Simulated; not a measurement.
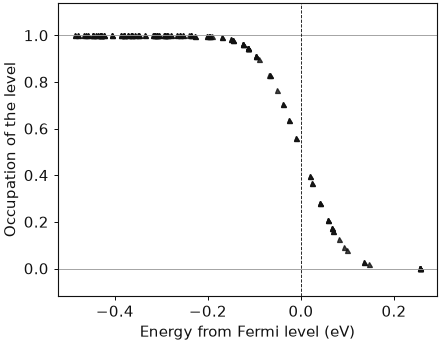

Occupations of the one-electron levels of the k mesh against their energy, from a run on LuNi₃, space group Pm-3m, 8 atoms in the cell, with the program.

### Name the smearing function and its width.

Gaussian smearing with a width of 0.1 eV. The occupations stay between 0 and 1 and die off fast, as an error function; the slope at the Fermi level is 1/(√π × width).

The run behind this (8 atoms in its input) took 8.7 min of wall time on one thread of Arm Neoverse V2. The host was shared, so the time is rough. The program was a development build.
